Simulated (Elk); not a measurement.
# Collinear magnetic orders of CrSe2 with Elk, part 2 of 2

A self-consistent run ends on one state, which hangs on the start. Several orders of CrSe2 are started in Elk and their energies compared.

Elk 11.2.3 (patched build); PBEsol with U = 4.40 eV, J = 0.90 eV on Cr d; all-electron APW+lo, Dirac cores, scalar-relativistic bands.

So far. Step 2 (Start 1: ferro +): After 36 cycles the largest moment stands at 2.87 μB.

## 3. Start 2: antiferro q=(0,1/2,1/2) +-

Another pattern of signs weighs the neighbour shells otherwise.

This order needs a doubled cell of 6 atoms. Its mesh is chosen so that both cells sample the same points.

elk.in

```
tasks
  0

xctype
  22

rgkmax
  7.0

nempty
  8

swidth
  0.003

reducebf
  0.6

epsengy
  1e-05

maxscl
  100

lmaxi
  2

spinpol
  .true.

sppath
  './'

avec
  6.66707811846 0.00000000000 0.00000000000
  -6.66707811846 11.54771803905 0.00000000000
  -3.33353905923 5.77385901953 10.90943968080

atoms
  2
  'Cr.in'
  2
  0.0000000000 0.0000000000 0.0000000000   0.000000 0.000000 -0.300000
  0.0000000000 0.5000000000 0.0000000000   0.000000 0.000000 0.300000
  'Se.in'
  4
  0.6666666700 0.7902411600 0.7528510100   0.000000 0.000000 0.000000
  0.6666666700 0.2902411600 0.7528510100   0.000000 0.000000 0.000000
  0.3333333300 0.2097588400 0.2471489900   0.000000 0.000000 0.000000
  0.3333333300 0.7097588400 0.2471489900   0.000000 0.000000 0.000000

ngridk
  6 3 6

dft+u
  1 1
  1 2 0.161697 0.033074
```

Command:

```
$ OMP_NUM_THREADS=4 elk
```

Numbers of over 12 decimals in the logs are rounded to 6 here.

The program printed:

```text
Warning(init1): few empty states an atom for a second variation :    8.000000000
 they are its basis, with spin, DFT+U, afieldc (12 by default), in Hartree-Fock and RDMFT; 30 and more for pressures
Warning(gndstate): failed to reach self-consistency after 100 loops
Warning(gndstate): forces or DFT+U at lmaxo under 8 : 6
  [figures from our tests cut]: type lmaxo 8 and lmaxapw 10

--- INFO.OUT ---
┌─────────────────────────┐
│ Elk code version 11.2.3 │
└─────────────────────────┘

All units are atomic (Hartree, Bohr, etc.)

┌─────────────────────────────────────────────────┐
│ Ground-state run starting from atomic densities │
└─────────────────────────────────────────────────┘

Lattice vectors :
   6.667078118       0.000000000       0.000000000
  -6.667078118       11.54771804       0.000000000
  -3.333539059       5.773859020       10.90943968

Species : 1 (Cr)
 muffin-tin radius :    2.324810923
 atomic positions (lattice), magnetic fields (Cartesian) :
  1 :   0.00000000  0.00000000  0.00000000    0.00000000  0.00000000 -0.30000000
  2 :   0.00000000  0.50000000  0.00000000    0.00000000  0.00000000  0.30000000

Species : 2 (Se)
 muffin-tin radius :    2.324810923
 atomic positions (lattice), magnetic fields (Cartesian) :
  1 :  -0.33333333 -0.20975884 -0.24714899    0.00000000  0.00000000  0.00000000
  2 :  -0.33333333  0.29024116 -0.24714899    0.00000000  0.00000000  0.00000000
  3 :   0.33333333  0.20975884  0.24714899    0.00000000  0.00000000  0.00000000
  4 :   0.33333333 -0.29024116  0.24714899    0.00000000  0.00000000  0.00000000

Total number of atoms per unit cell :    6
Total muffin-tin volume :    315.7931986
 ratio of muffin-tin to unit cell volume :   0.3759833488

Spin treatment :
 spin-polarised
 global magnetic field (Cartesian) :    0.000000000       0.000000000       0.000000000
 collinear magnetisation in z-direction

Number of Bravais lattice symmetries :    8
Number of crystal symmetries         :    8
Crystal has inversion symmetry
Real symmetric eigensolver will be used

k-point grid :      6     3     6
k-point offset :    0.000000000       0.000000000       0.000000000
k-point set is reduced with full crystal symmetry group
Total number of k-points :       34

Muffin-tin radius times maximum |G+k| :    7.000000000
 using average radius
Maximum |G+k| for APW functions       :    3.010997553
Maximum (1/2)|G+k|²                   :    4.533053132
Maximum |G| for potential and density :    12.00000000
Constant for pseudocharge density :    7
 order of it for each species :   14  14
 order of it for pair densities of each species (exact exchange by exxq0 0: 14) :   10  10
Radial integration step length :    1

G-vector grid sizes :     27    54    49
Number of G-vectors :    24563

Maximum angular momentum used for
 APW functions            :    8
 outer part of muffin-tin :    6

[...]
Total number of local-orbitals :    126

Exchange-correlation functional :     22     0     0
 PBEsol, Phys. Rev. Lett. 100, 136406 (2008)
 gradient requirement :    1
 generalised gradient approximation (GGA)

DFT+U calculation
 fully localised limit (FLL)
 see Phys. Rev. B 52, R5467 (1995)
 species : 1 (Cr), l = 2, U =   0.16169700, J =   0.03307400

Smearing type :    3
 Fermi-Dirac
Smearing width :   0.3000000000E-02
Effective electronic temperature (K) :    947.3250744

Mixing type :    3
 Broyden mixing, J. Phys. A: Math. Gen. 17, L317 (1984)

Kohn-Sham potential initialised from atomic data

┌──────────────────────────────┐
│ Self-consistent loop started │
└──────────────────────────────┘

[... earlier loops left out ...]

┌───────────────────┐
│ Loop number : 100 │
└───────────────────┘

Reached self-consistent loops maximum

Energies :
 Fermi                       :     0.184351
 sum of occupied eigenvalues :     -6848.5655395080
 electron kinetic            :      12068.683530523
 core electron kinetic       :      11034.500544468
 Coulomb                     :     -23442.035460069
 Coulomb potential           :     -18339.002566623
 nuclear-nuclear             :     -1499.3061727029
 electron-nuclear            :     -25579.560247642
 Hartree                     :      3636.8309602755
 Madelung                    :     -14272.534176758
 xc potential                :     -578.09281496570
 xc effective B-field        :    -0.153686
 external B-field            :      0.000000
 exchange                    :     -430.80456726004
 correlation                 :     -10.100325069797
 DFT+U                       :     0.374527
 electron entropic           :    -0.17442581080538E-02
 total energy                :     -11813.884039579
 (external B-field energy excluded from total)

Density of states at Fermi energy :    53.10966086
 (states/Hartree/unit cell)

Estimated indirect band gap :   0.2699080836E-02
 from k-point 30 to k-point 7
Estimated direct band gap   :   0.1262780023E-01
 at k-point 7

Charges :
 core                        :    92.00000000
 valence                     :    92.00000000
 interstitial                :    9.846304920
 muffin-tins (core leakage)
  species : 1 (Cr)
   atom 1                    :    22.54370805     ( -0.2216364390E-06)
   atom 2                    :    22.54370805     ( -0.2216364390E-06)
  species : 2 (Se)
   atom 1                    :    32.26656975     (  0.9625602570E-04)
   atom 2                    :    32.26656975     (  0.9625602570E-04)
   atom 3                    :    32.26656975     (  0.9625602570E-04)
   atom 4                    :    32.26656975     (  0.9625602570E-04)
 total in muffin-tins        :    174.1536951
 total calculated charge     :    183.9982067
 total charge                :    184.0000000
[...]
Moments :
 interstitial                :  -0.4412637729E-16
 muffin-tins
  species : 1 (Cr)
   atom 1                    :   0.8516484922
   atom 2                    :  -0.8516484922
  species : 2 (Se)
   atom 1                    :  -0.7589236271E-02
   atom 2                    :   0.7589236271E-02
   atom 3                    :  -0.7589236271E-02
   atom 4                    :   0.7589236271E-02
 total in muffin-tins        :    0.000000000
 total moment                :  -0.4412637729E-16

┌──────────────────────────────┐
│ Self-consistent loop stopped │
└──────────────────────────────┘

Warning : forces or DFT+U at lmaxo under 8 : 6

Wrote STATE.OUT
```

Wall time 34 min (4 threads of Arm Neoverse V1, shared host); peak memory 0.64 GiB.

The run stopped without converging, so none of its numbers is a property of the system.

A smaller mixing step or another start is the usual next try.

After 100 loops the RMS change of the potential stands at 2e-05 Ha, and it does not fall steadily.

## 4. Start 3: no spin polarisation

A run without seeds gives the energy of the state without moments.

elk.in

```
tasks
  0

xctype
  22

rgkmax
  7.0

nempty
  8

swidth
  0.003

epsengy
  1e-05

maxscl
  100

lmaxi
  2

sppath
  './'

avec
  6.66707811846 0.00000000000 0.00000000000
  -3.33353905923 5.77385901953 0.00000000000
  0.00000000000 0.00000000000 10.90943968080

atoms
  2
  'Cr.in'
  1
  0.0000000000 0.0000000000 0.0000000000   0.000000 0.000000 0.000000
  'Se.in'
  2
  0.6666666700 0.3333333300 0.7528510100   0.000000 0.000000 0.000000
  0.3333333300 0.6666666700 0.2471489900   0.000000 0.000000 0.000000

ngridk
  6 6 6

dft+u
  1 1
  1 2 0.161697 0.033074
```

Command:

```
$ OMP_NUM_THREADS=4 elk
```

The program printed:

```text
Warning(init1): few empty states an atom for a second variation :    8.000000000
 they are its basis, with spin, DFT+U, afieldc (12 by default), in Hartree-Fock and RDMFT; 30 and more for pressures
Warning(gndstate): forces or DFT+U at lmaxo under 8 : 6
  [figures from our tests cut]: type lmaxo 8 and lmaxapw 10

--- INFO.OUT ---
┌─────────────────────────┐
│ Elk code version 11.2.3 │
└─────────────────────────┘

All units are atomic (Hartree, Bohr, etc.)

┌─────────────────────────────────────────────────┐
[...]
muffin-tins (core leakage)
  species : 1 (Cr)
   atom 1                    :    22.52018164     ( -0.2216371815E-06)
  species : 2 (Se)
   atom 1                    :    32.24651532     (  0.9600170163E-04)
   atom 2                    :    32.24651532     (  0.9600170163E-04)
 total in muffin-tins        :    87.01321227
 total calculated charge     :    91.99910210
 total charge                :    92.00000000
 error                       :   0.8979003941E-03

┌──────────────────────────────┐
│ Self-consistent loop stopped │
└──────────────────────────────┘

Warning : forces or DFT+U at lmaxo under 8 : 6

Wrote STATE.OUT

[key lines of the parts left out:]
total energy                :     -5906.8840315417
```

Elapsed: 36 s, on 4 threads; peak memory 0.17 GiB.

Read from the output:

```yaml
density_of_states_at_the_fermi_level: 3.332 states/eV/cell
final_state: non-magnetic (no spin polarisation)
```

It lies 2251 meV a seeded atom over the first start.

## 5. The states side by side

These are free energies at a smearing of 0.0816 eV, so its entropy term is in the differences. They are divided by the number of seeded atoms, so that cells of unlike size compare. Wavevectors q in the names are fractions of the reciprocal vectors of the first run's cell.

Orders:

| start | final state | typed order kept | energy over the lowest (meV a seeded atom) | largest sphere moment (μB) | net moment (μB a primitive cell) | DOS at the Fermi level (states/eV a primitive cell) | mesh matched | CPU time (s) |
| --- | --- | --- | --- | --- | --- | --- | --- | --- |
| ferro + | ferromagnetic | yes | 0 | 2.865 | 2.678 | 1.514 | yes | 515.9 |
| no spin polarisation | non-magnetic | - | 2251 | 0 | 0 | 3.332 | yes | 129.5 |

## 6. The lowest state with spin–orbit coupling

Orbital moments arise only with spin–orbit coupling, and measured moments hold them.

The run goes on from the saved lowest state, with the moments along the z axis of the cell.

elk.in: that of step 4 with these lines changed.

```diff
@@ -1,3 +1,4 @@
 tasks
-  0
+  1
+  15
 
@@ -15,2 +16,5 @@
 
+reducebf
+  0.6
+
 epsengy
@@ -22,3 +26,12 @@
 lmaxi
-  2
+  3
+
+spinpol
+  .true.
+
+spinorb
+  .true.
+
+cmagz
+  .true.
 
@@ -36,3 +49,3 @@
   1
-  0.0000000000 0.0000000000 0.0000000000   0.000000 0.000000 0.000000
+  0.0000000000 0.0000000000 0.0000000000   0.000000 0.000000 -0.000300
   'Se.in'
```

Command:

```
$ OMP_NUM_THREADS=4 elk
```

The program printed:

```text
Warning(gndstate): forces or DFT+U at lmaxo under 8 : 6
  [figures from our tests cut]: type lmaxo 8 and lmaxapw 10
Warning(chksvso): spin-orbit splittings by the second variation are low [figures from our tests cut]: local-orbitals by j (lorbdm 7 and 8, zora) mend levels alone
Warning(init1): few empty states an atom for a second variation :    8.000000000
 they are its basis, with spin, DFT+U, afieldc (12 by default), in Hartree-Fock and RDMFT; 30 and more for pressures

--- INFO.OUT ---
┌─────────────────────────┐
│ Elk code version 11.2.3 │
└─────────────────────────┘

All units are atomic (Hartree, Bohr, etc.)

┌──────────────────────────────────────────┐
│ Ground-state run resuming from STATE.OUT │
└──────────────────────────────────────────┘

Lattice vectors :
   6.667078118       0.000000000       0.000000000
  -3.333539059       5.773859020       0.000000000
   0.000000000       0.000000000       10.90943968

Species : 1 (Cr)
 parameters loaded from : Cr.in
 name : chromium
 nuclear charge    :   -24.00000000
 electronic charge :    24.00000000
 atomic mass :    94783.09202
 muffin-tin radius :    2.324810923
 number of radial points in muffin-tin :    993
 inner part over the whole radius :   0.9951229075E-02
 number on inner part of muffin-tin    :    699
 approximate nuclear radius :   0.6987106690E-04
 number of mesh points to nuclear radius :    329
 atomic positions (lattice), magnetic fields (Cartesian) :
  1 :   0.00000000  0.00000000  0.00000000    0.00000000  0.00000000  0.00000000

Species : 2 (Se)
 parameters loaded from : Se.in
 name : selenium
 nuclear charge    :   -34.00000000
 electronic charge :    34.00000000
 atomic mass :    143935.2749
 muffin-tin radius :    2.324810923
 number of radial points in muffin-tin :    993
 inner part over the whole radius :   0.9911049340E-02
 number on inner part of muffin-tin    :    702
 approximate nuclear radius :   0.7785908700E-04
 number of mesh points to nuclear radius :    343
 atomic positions (lattice), magnetic fields (Cartesian) :
  1 :  -0.33333333  0.33333333 -0.24714899    0.00000000  0.00000000  0.00000000
  2 :   0.33333333 -0.33333333  0.24714899    0.00000000  0.00000000  0.00000000

Total number of atoms per unit cell :    3
Total muffin-tin volume :    157.8965993
 ratio of muffin-tin to unit cell volume :   0.3759833488

Spin treatment :
 spin-polarised
 spin-orbit coupling
 global magnetic field (Cartesian) :    0.000000000       0.000000000       0.000000000
 collinear magnetisation in z-direction

Number of Bravais lattice symmetries :   24
Number of crystal symmetries         :    6
Crystal has inversion symmetry
Real symmetric eigensolver will be used

k-point grid :      6     6     6
k-point offset :    0.000000000       0.000000000       0.000000000
k-point set is reduced with full crystal symmetry group
Total number of k-points :       44

Muffin-tin radius times maximum |G+k| :    7.000000000
 using average radius
Maximum |G+k| for APW functions       :    3.010997553
Maximum (1/2)|G+k|²                   :    4.533053132
Maximum |G| for potential and density :    12.00000000
Constant for pseudocharge density :    7
 order of it for each species :   14  14
 order of it for pair densities of each species (exact exchange by exxq0 0: 14) :   10  10
Radial integration step length :    1

G-vector grid sizes :     27    27    42
Number of G-vectors :    12287

Maximum angular momentum used for
 APW functions            :    8
 outer part of muffin-tin :    6
 inner part of muffin-tin :    3

Number of empty states         :     24
Total number of valence states :     96
Total number of core states    :     46

Third-order local-orbitals added for an l without core states : T
Total number of local-orbitals :     63

Exchange-correlation functional :     22     0     0
 PBEsol, Phys. Rev. Lett. 100, 136406 (2008)
 gradient requirement :    1
 generalised gradient approximation (GGA)

DFT+U calculation
 fully localised limit (FLL)
 see Phys. Rev. B 52, R5467 (1995)
 species : 1 (Cr), l = 2, U =   0.16169700, J =   0.03307400

Smearing type :    3
 Fermi-Dirac
Smearing width :   0.3000000000E-02
Effective electronic temperature (K) :    947.3250744

Mixing type :    3
 Broyden mixing, J. Phys. A: Math. Gen. 17, L317 (1984)

Potential read in from STATE.OUT

┌──────────────────────────────┐
│ Self-consistent loop started │
└──────────────────────────────┘

[... earlier loops left out ...]

┌──────────────────┐
│ Loop number : 14 │
└──────────────────┘

Energies :
 Fermi                       :     0.179528
 sum of occupied eigenvalues :     -3424.1149658893
 electron kinetic            :      6034.4432312399
 core electron kinetic       :      5517.2544440208
 Coulomb                     :     -11721.077200161
 Coulomb potential           :     -9169.3521760397
 nuclear-nuclear             :     -749.65308635128
 electron-nuclear            :     -12790.058363018
 Hartree                     :      1818.6342492088
 Madelung                    :     -7136.4011121410
 xc potential                :     -289.03189209084
 xc effective B-field        :    -0.174129
 external B-field            :      0.000000
 exchange                    :     -215.47102928042
 correlation                 :     -5.042191
 DFT+U                       :     0.179955
 electron entropic           :    -0.11726463479086E-02
 total energy                :     -5906.9684074977
 (external B-field energy excluded from total)

Density of states at Fermi energy :    39.63385767
 (states/Hartree/unit cell)

Estimated indirect band gap :   0.1362851695E-02
 from k-point 39 to k-point 24
Estimated direct band gap   :   0.4805868894E-02
 at k-point 13

Charges :
 core                        :    46.00000000
 valence                     :    46.00000000
 interstitial                :    4.909176777
 muffin-tins (core leakage)
  species : 1 (Cr)
   atom 1                    :    22.55300959     ( -0.2216362169E-06)
  species : 2 (Se)
   atom 1                    :    32.26890681     (  0.9629368775E-04)
   atom 2                    :    32.26890681     (  0.9629368775E-04)
 total in muffin-tins        :    87.09082322
 total calculated charge     :    91.99911737
 total charge                :    92.00000000
 error                       :   0.8826339690E-03

Moments :
 interstitial                :   0.1251092187
 muffin-tins
  species : 1 (Cr)
   atom 1                    :    2.866501755
  species : 2 (Se)
   atom 1                    :  -0.1546021875
   atom 2                    :  -0.1546021875
 total in muffin-tins        :    2.557297380
 total moment                :    2.682406599

┌──────────────────────────────┐
│ Self-consistent loop stopped │
└──────────────────────────────┘

Warning : forces or DFT+U at lmaxo under 8 : 6

Wrote STATE.OUT
```

Run time: 2.2 min. Hardware: 4 threads; peak memory 0.35 GiB; 8.2 min of CPU time.

Spin moment in the muffin-tin sphere by atom:

| atom | spin moment in the muffin-tin sphere (μB) |
| --- | --- |
| Cr1 | 2.87 |
| Se2 | -0.15 |
| Se3 | -0.15 |

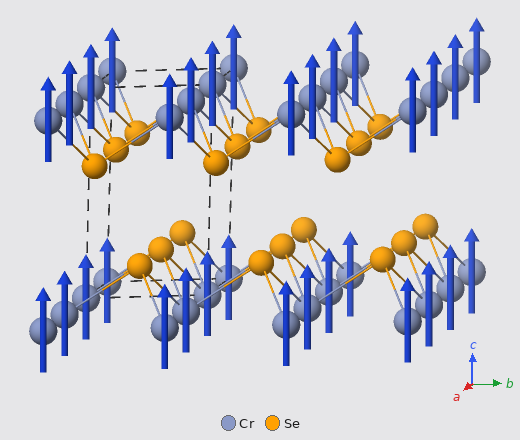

Spin moment in the muffin-tin sphere as arrows, the longest 2.87 μB. Up and down stand for the sign. Arrows give size and sign along the axis of quantisation, drawn up and down the page. Bonds to atoms that aren't drawn are left out. 3×3×1 cells are drawn. Some periodic images of atoms are drawn too.

This step gave:

| Property | Result |
| --- | --- |
| density of states at the Fermi level | 1.457 states/eV/cell |
| moment between the spheres | 0.1251 μB |
| magnetization | 2.682 μB |
| final state | ferromagnetic |

Orbital moment <L> in the sphere by atom:

| atom | x (μB) | y (μB) | z (μB) | size |
| --- | --- | --- | --- | --- |
| Cr1 | 0.0000 | 0.0000 | -0.0223 | 0.0223 |
| Se2 | 0.0000 | 0.0000 | -0.0015 | 0.0015 |
| Se3 | 0.0000 | 0.0000 | -0.0015 | 0.0015 |

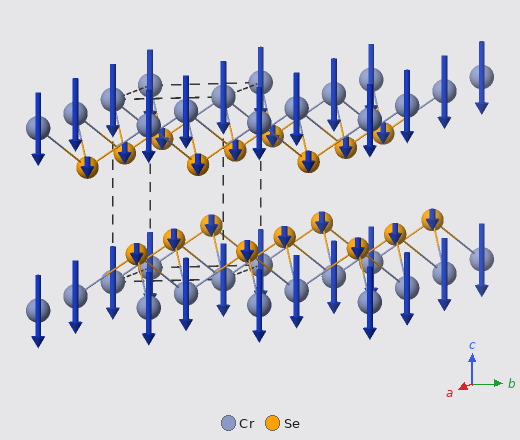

Orbital moment <L> in the sphere as arrows, the longest 0.0223 μB. Each arrow also spans its atom, so small moments look longer than they are. Bonds to atoms that aren't drawn are left out. 3×3×1 cells are drawn. Some periodic images of atoms are drawn too.

## 7. Summary of results

| Property | Result |
| --- | --- |
| lower run | with moments |
| largest site moment | 2.87 μB |
| next state | non-magnetic, 2251 meV a seeded atom higher |
| run without spin seeds, over the lowest | 2251 meV a seeded atom |
| with spin–orbit coupling: largest spin moment and its orbital moment | 2.87 and -0.0223 μB |

**Reading.** No opposed order could be compared. The parallel start holds moments up to 2.87 μB. 1 start gave no converged result and is missing from the ranking; where cut off, the energy had nearly settled, +673.5 meV a seeded atom from the lowest. Under a U a spinless open shell is left with part-filled orbitals, which the U penalises, so its energy is no clean measure of what the moments gain. The orbital moment is almost quenched. No antiferromagnetic order was obtained, so the session says nothing on how the moments order. The net moment is no whole number, as in a metal, where a U can create or inflate moments that the crystal lacks. With a GGA and lmaxo under 10 this build's totals carry angular errors that reach some ten meV an atom in oxides, so smaller differences are in doubt.

[Logs and program files are shortened in this print: banners, set-up blocks, solver, clock and traceback lines can be left out without a mark of their own.]

[Logs are printed without paths, hosts, clocks, repeated set-up lines and the standing remarks that a program may print on its own settings, such as how far it seeks lower states.]

[Hosts, paths, dates, database ids (printed as entryN), source tags and the programs' standing remarks are cut or masked in the printed files.]

[Where a cell is said to come from a database of computed structures, the database is the Materials Project.]
